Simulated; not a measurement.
**Single-point calculation of MgO**

System: MgO (P6₃mc, 8 atoms in the cell).
Method: DFT PBE, scalar-relativistic, plane waves, PAW, PAW set soft_1, no spin polarisation.

The structure derives from a Materials Project entry. Figures and captions count atoms from 1; the log counts them from 0 in places.

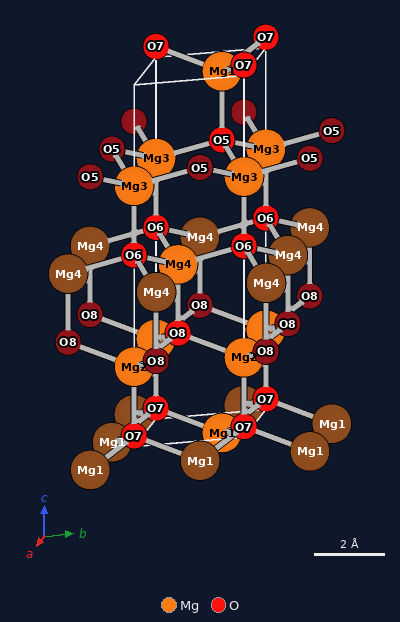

Figure 1. The structure as given in the input (ball-and-stick view of the cell of the calculation, seen slightly off an axis; neighbours outside the cell are drawn fainter; atoms are numbered from 1 in the order of the input).

Input file
```yaml
crystal:
  lattice:
    - [3.3625395019, 0.0, 0.0]
    - [-1.681269751, 2.9120446299, 0.0]
    - [0.0, 0.0, 10.7767441527]
  atoms:
    - { symbol: Mg, position: [0.3333333333, 0.6666666667, 0.9694906392] }
    - { symbol: Mg, position: [0.0, 0.0, 0.2208211786] }
    - { symbol: Mg, position: [0.0, 0.0, 0.7208211786] }
    - { symbol: Mg, position: [0.6666666667, 0.3333333333, 0.4694906392] }
    - { symbol: O, position: [0.3333333333, 0.6666666667, 0.7800420079] }
    - { symbol: O, position: [0.0, 0.0, 0.5296443544] }
    - { symbol: O, position: [0.0, 0.0, 0.0296443544] }
    - { symbol: O, position: [0.6666666667, 0.3333333333, 0.2800420079] }
basis:
  ecutwfc: 520.0
kpoints:
  mp_grid: { grid: [9, 9, 2] }
hamiltonian:
  xc: pbe
  pseudopotentials: { kind: paw, paw: { folder: soft_1 } }
scf:
  occupations: { method: gaussian, width: 0.05 }
output:
  forces: true
  stress: true
  eigenvalues: true
  write_density: true
  write_potential: true
  elf: true
  volumetric_format: npy
```

Run on 2 threads of Arm Neoverse N1, 98 GiB of memory available, shared host.

Launch command:
```bash
dft run input.yaml --threads 2 --pin off --max-ram 4096MiB --backend cpu --events-out ev --progress --plain --runs-dir out
```

Log
```
Engine: dft, aarch64-unknown-linux-gnu
Pseudopotentials: kind: paw
Pseudopotential: Mg, paw, valence charge 10, recommended cutoff 420 eV (normal), [file]
Pseudopotential: O, paw, valence charge 6, recommended cutoff 420 eV (normal), [file]
Functional definition: PBE
  parameter kappa = 0.804
  parameter beta = 0.06672455060314922
  exchange = pbe_x(kappa = kappa, mu = beta*pi^2/3)
  correlation = pbe_c(beta = beta)
Crystal: 8 atoms, lattice volume = 105.524 Å³
Basis set: ecut = 520 eV, 2825 PW (Γ), exchange–correlation on 54×54×162 points (8 copies of the dense FFT grid, shifted against one another)
Bands: 40, of which v1, the nominal top of the filled ones, is band 32 counted from 1 (31 counted from 0)
Symmetry: 12 space group operations
Space group: P63mc (ITA 186), of the structure as read, at distance tolerance 4.7e-5 Å
k-points: 24 of 162
Non-local potential: Mg, projectors of the file, l = 0: 3, l = 1: 2, l = 2: 1
Non-local potential: O, projectors of the file, l = 0: 2, l = 1: 2, l = 2: 1
PAW form: soft (Blöchl's): semilocal exchange-correlation on the pseudo side does not see the compensation charge
PAW one-centre angular grid: Mg, 110 points (default); XC on 64 Gauss nodes
PAW one-centre angular grid: O, 110 points (default); XC on 64 Gauss nodes
Initial density: superposition of atomic densities (chi_scale 0.1, normalization cell, long waves kept (reshape's long-wave potential 0.00 eV rms))
Initial wavefunctions: pseudopotential atomic-orbital guess
Functional: x = pbe(κ = 0.804, μ = 0.2195149727645171), c = pbe(β = 0.06672455060314922)
SCF iter   1: F=—  HF=-9976.190078 eV  |F-HF|=—  |Δ(HF+E_count)|=         —  Δρ=6.55e-2  dr2=3.52e0  ethr=3.10e-3  ⟨swp⟩=6.3  Hψ=4292  notcnv=0  defer=1
preconditioner: auto → Resta (q_TF=auto, 2.510 Å⁻¹)  ε∞=3.3  [insulator: Δε(μ)=3.104 eV  Ē_g=13.485 eV  σ=0.050 eV  W_gap=1.00  n_scr=38 (ndim 8)  ℏωp=20.4 eV  f_vac=0.000  D(μ)=0.00/eV (n_scr^D=0)  ε∞_Penn≈3.3]
SCF iter   2: F=—  HF=-9975.703304 eV  |F-HF|=—  |Δ(HF+E_count)|=   4.87e-1  Δρ=3.42e-2  dr2=1.21e0  ethr=3.10e-3  ⟨swp⟩=2.0  Hψ=1927  notcnv=0  defer=88
SCF iter   3: F=—  HF=-9975.677948 eV  |F-HF|=—  |Δ(HF+E_count)|=   2.54e-2  Δρ=5.94e-3  dr2=5.08e-2  ethr=1.89e-3  ⟨swp⟩=3.0  Hψ=1648  notcnv=0  defer=88
SCF iter   4: F=—  HF=-9975.691895 eV  |F-HF|=—  |Δ(HF+E_count)|=   1.39e-2  Δρ=1.50e-3  dr2=2.08e-3  ethr=7.94e-5  ⟨swp⟩=2.0  Hψ=1264  notcnv=0  defer=88
SCF iter   5: F=—  HF=-9975.695293 eV  |F-HF|=—  |Δ(HF+E_count)|=   3.40e-3  Δρ=3.45e-4  dr2=8.97e-5  ethr=3.24e-6  ⟨swp⟩=2.0  Hψ=1360  notcnv=0  defer=88
SCF iter   6: F=—  HF=-9975.695345 eV  |F-HF|=—  |Δ(HF+E_count)|=   5.16e-5  Δρ=8.38e-5  dr2=4.98e-6  ethr=1.40e-7  ⟨swp⟩=2.0  Hψ=1344  notcnv=0  defer=88
SCF iter   7: F=—  HF=-9975.695360 eV  |F-HF|=—  |Δ(HF+E_count)|=   1.54e-5  Δρ=1.24e-5  dr2=2.01e-7  ethr=7.78e-9  ⟨swp⟩=2.0  Hψ=1251  notcnv=0  defer=88
SCF iter   8: F=-9975.695361 eV  HF=-9975.695361 eV  |F-HF|=8.83e-9  |Δ(HF+E_count)|=   4.16e-7  Δρ=2.83e-6  dr2=8.02e-9  ethr=1.56e-10  ⟨swp⟩=14.6  Hψ=7067  notcnv=0
SCF 1 converged in 8 iterations: F = -9975.695361 eV  dr2 = 8.02e-9
  greatest PAW one-centre occupation: 1.000 electrons in one spin orbital (limit 2), on the Mg atom at site 3 (counted from 0), in its partial waves of l = 0
```

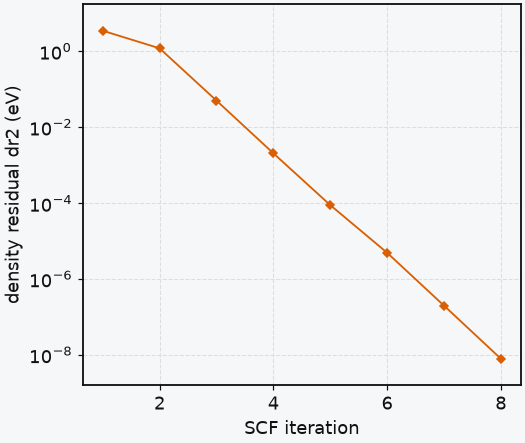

Figure 2. Convergence of the self-consistent field: density residual dr2 against the SCF iteration. The residual falls at every step.

```
SCF converged after 8 iterations
Free energy (F): -9975.695361 eV
Harris-Foulkes:  -9975.695361 eV  (|F-HF|=8.83e-9)
Internal energy: -9975.695361 eV  (E = F + TS)
E sigma→0 (E₀):  -9975.695361 eV
Fermi energy:    5.343670 eV
--- Per-component energies (eV) ---
  E_band       = -1413.525399
  E_kinetic    = 957.716860
  E_local      = -8069.108195  (includes V_loc(G=0)·N_el)
  E_nonlocal   = 988.063778
  E_hartree    = 2780.822377
  E_xc         = -396.423061
  E_vxc        = -507.221854  (∫ρ·V_xc dr)
  E_paw        = -1853.481035  (= ΣΔE_a)
  E_vpaw       = -344.622849  (= ΣTr[D̂ρ^β])
  E_aug_tail   = 0.000796  (compensation charges beyond the density's cutoff)
  E_ewald      = -4383.286881
  E_smearing   = -0.000000  (= −TS)
  E_closure    = 0.000000  (closes the sum)
  Σ components = -9975.695361   (vs F -9975.695361, Δ=0.00e0)
--- Forces (eV/Å), atoms counted from 1 ---
  atom   1  Mg    -0.00000000     0.00000000    -0.02436740
  atom   2  Mg    -0.00000000     0.00000000    -0.00606727
  atom   3  Mg     0.00000000    -0.00000000    -0.00606727
  atom   4  Mg     0.00000000    -0.00000000    -0.02436740
  atom   5  O     -0.00000000     0.00000000     0.02795178
  atom   6  O      0.00000000     0.00000000     0.00251462
  atom   7  O      0.00000000    -0.00000000     0.00251462
  atom   8  O      0.00000000    -0.00000000     0.02795178
  max |Σ_I F_I| component: 6.34e-5 eV/Å
--- Stress (GPa, compression-positive) ---
       -7.394506      -0.000000       0.000000
       -0.000000      -7.394506       0.000000
       -0.000000       0.000000      -7.077206
  P = ⅓ Tr σ = -7.2887 GPa (-72.887 kbar)
--- Band table (eV; the first three rows and the last of 24) ---
  k-point 0: bands = ["-68.2781", "-68.2780", "-68.2682", "-68.2681", "-35.0530", "-35.0431", "-35.0344", "-35.0273", "-35.0273", "-35.0268", "-35.0268", "-35.0244", "-35.0169", "-35.0169", "-35.0165", "-35.0165", "-11.8855", "-11.6146", "-11.6022", "-11.3139", "0.9995", "2.0476", "2.0978", "3.4918", "3.4918", "3.5852", "3.5852", "3.6079", "3.6079", "3.7051", "3.7051", "3.8069", "6.8805", "9.1246", "9.2308", "11.7715", "12.9279", "15.8565", "16.2550", "17.5768"]
  k-point 1: bands = ["-68.2780", "-68.2780", "-68.2682", "-68.2682", "-35.0493", "-35.0493", "-35.0281", "-35.0281", "-35.0271", "-35.0271", "-35.0271", "-35.0271", "-35.0167", "-35.0167", "-35.0167", "-35.0167", "-11.8060", "-11.8060", "-11.4021", "-11.4021", "1.2848", "1.2848", "3.1396", "3.1396", "3.5217", "3.5217", "3.5217", "3.5217", "3.6733", "3.6733", "3.6733", "3.6733", "7.6874", "7.6874", "10.6971", "10.6971", "14.1228", "14.1228", "17.8153", "17.8153"]
  k-point 2: bands = ["-68.2779", "-68.2778", "-68.2681", "-68.2680", "-35.0521", "-35.0432", "-35.0354", "-35.0295", "-35.0279", "-35.0278", "-35.0274", "-35.0248", "-35.0189", "-35.0187", "-35.0174", "-35.0169", "-11.8323", "-11.5749", "-11.5630", "-11.2909", "1.1163", "2.0074", "2.0607", "3.2268", "3.2443", "3.4162", "3.4443", "3.4725", "3.5450", "3.5647", "3.6996", "3.7827", "7.4572", "9.3962", "9.5152", "12.1092", "12.8115", "15.5172", "16.2743", "17.0337"]
  k-point 23: bands = ["-68.2768", "-68.2768", "-68.2670", "-68.2670", "-35.0454", "-35.0454", "-35.0438", "-35.0438", "-35.0386", "-35.0386", "-35.0292", "-35.0292", "-35.0292", "-35.0292", "-35.0268", "-35.0268", "-11.2166", "-11.2166", "-11.2164", "-11.2164", "1.6656", "1.6656", "1.8929", "1.8929", "2.1914", "2.1914", "2.3710", "2.3710", "3.2682", "3.2682", "3.3198", "3.3198", "11.4301", "11.4301", "12.0002", "12.0002", "13.2963", "13.2963", "13.9360", "13.9360"]
```

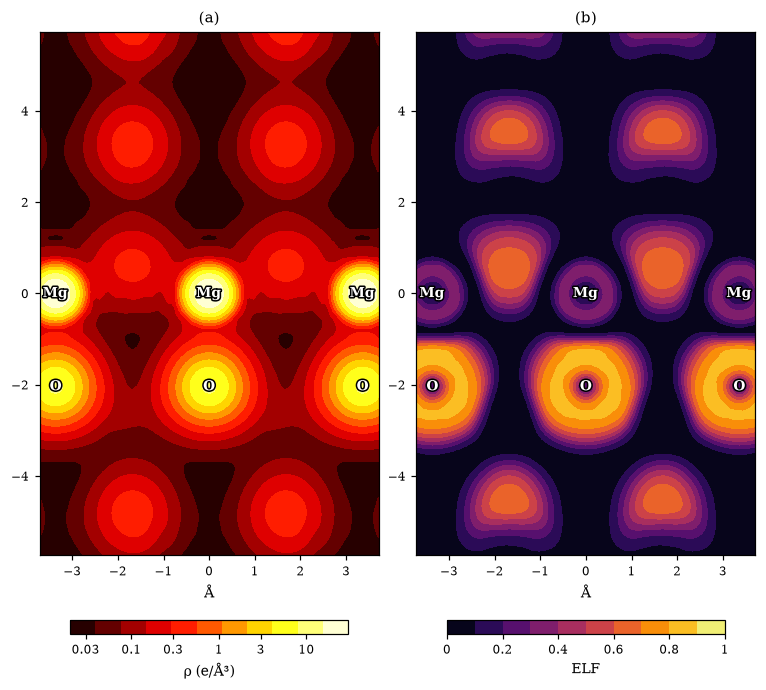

Figure 3. (a) valence pseudo-density; (b) electron localisation function on the (010) plane of the conventional cell. The section cuts through Mg and O sites. Mg–O (2.04 Å): ρ is about 0.4 e/Å³ halfway; the ELF is about 0.40 at the midpoint. Away from the nuclei the density in this plane falls to 0.02 e/Å³ at its lowest. Core electrons are frozen (PAW), so the fields are smoothed inside the atomic spheres.

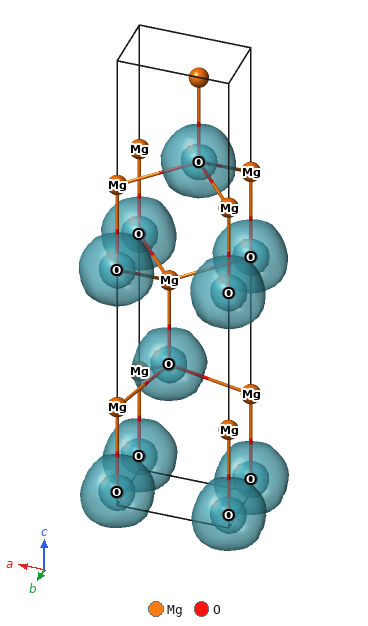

Figure 4. Isosurface of the electron localisation function at 0.75 (cyan), seen at an oblique angle. Core shells and regions of very low density are left out. Sticks mark near contacts. The outline is the cell set on symmetry axes. Along the contacts the grid gives the following. Mg–O (2.04 Å): the ELF is about 0.40 at the midpoint.

Results in brief

```csv
quantity,value
outcome,converged
space group (tolerance 0.01 Å),P6₃mc (186)
electrons treated,64
free energy,−9975.6954 eV
Fermi energy,5.344 eV
gap on the k-point mesh,3.07 eV
pressure,−7.29 GPa
largest force (length of the vector),0.028 eV/Å
wall time,15 s (CPU time 28 s)
peak memory,0.4 GiB
```

Notes

The cell is under a tension of 7.3 GPa at this level, so it is not at its equilibrium volume.
